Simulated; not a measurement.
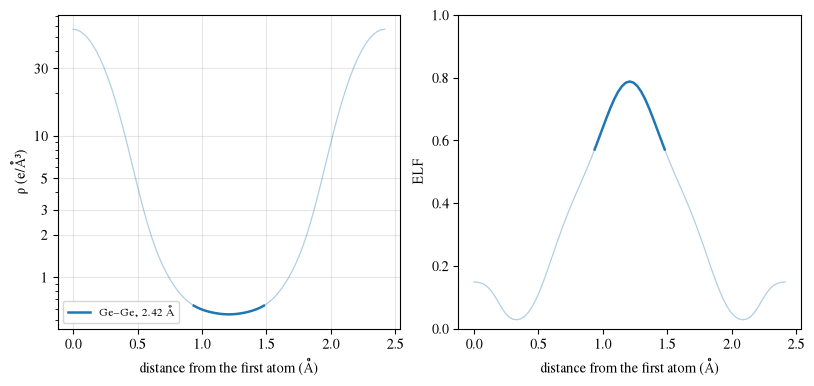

*Ge. Valence pseudo-density and ELF along straight lines between neighbouring atoms. Thin, pale parts lie inside the atomic spheres.*

Space group Fd-3m; computed pressure about 3 GPa in this cell.

Level of theory: the program Kohn-Sham DFT of a periodic cell, r2SCAN with rVV10, built-in PAW.

The density is the valence pseudo-density of a PAW calculation; it isn't the true density close to the nuclei.

```xyz
8
Lattice="5.5814 0.0000 0.0000 0.0000 5.5814 0.0000 0.0000 0.0000 5.5814" Properties=species:S:1:pos:R:3 pbc="T T T"
Ge    1.3953    1.3953    1.3953
Ge    4.1860    4.1860    1.3953
Ge    4.1860    1.3953    4.1860
Ge    1.3953    4.1860    4.1860
Ge    0.0000    0.0000    0.0000
Ge    2.7907    2.7907    0.0000
Ge    2.7907    0.0000    2.7907
Ge    0.0000    2.7907    2.7907
```

Question: What kind of bonding do the profiles show?

Answer: Ge–Ge (2.42 Å): the density is about 0.55 e/Å³ at the midpoint; the ELF peaks at about 0.80 between the atoms, as expected for a covalent bond.

The run behind this (2 atoms in its input) took 13 s of wall time on 2 threads of Intel Xeon at 2.5 GHz (Skylake/Cascade Lake), with a peak memory of 0.55 GiB. The host was shared with other jobs. The program was a development build.
